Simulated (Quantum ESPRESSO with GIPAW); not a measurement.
# Calculated ¹H NMR of NaBH₄

NaBH₄, cubic, space group P4̄3m (No. 215). GIPAW with PBEsol, as programmed for Quantum ESPRESSO, gave the shielding tensors, after the atoms had been relaxed in the given cell. Shifts (zero: tetramethylsilane) follow from the shieldings by a line fitted to 11 measured values of other solids, which scatter about it by 0.6 ppm. The spectrum is drawn from the tensors for spinning at 30 kHz in 18.8 T, with lines 0.50 ppm wide; couplings between nuclei are left out.

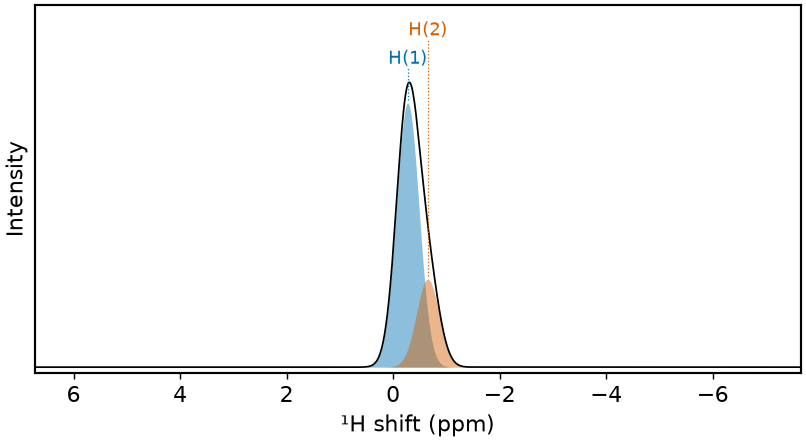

| site | neighbours | atoms in the computed cell | shift (ppm) |
| --- | --- | --- | --- |
| H(1) | one B at 1.23 Å | 12 | −0.27 |
| H(2) | one B at 1.23 Å | 4 | −0.65 |

The areas stand as 3 : 1, as the numbers of atoms on the sites do. The scale runs to the left, so the line farthest to the right belongs to the most shielded site, H(2). H(1) and H(2) lie 0.38 ppm apart, less than the width of the lines, and run into one. Whether NaBH₄ takes this structure at room conditions isn't tested here.

Wall times in the study that this comes from, which may hold more runs than are used here (PBEsol, NaBH4, 24 atoms, k-mesh 4×4×4, cutoff 75 Ry), all on 4 MPI ranks of Intel Xeon 6975P-C (Granite Rapids), shared host:

| program | run | wall time |
| --- | --- | --- |
| Quantum ESPRESSO's pw.x | SCF | 21 s |
| Quantum ESPRESSO's gipaw.x | NMR shieldings | 2.4 min |

Each time is that of one step. Some steps read the files of earlier runs, which need not all be listed here.

[This study's Quantum ESPRESSO runs used a patched development version (8.0dev).]
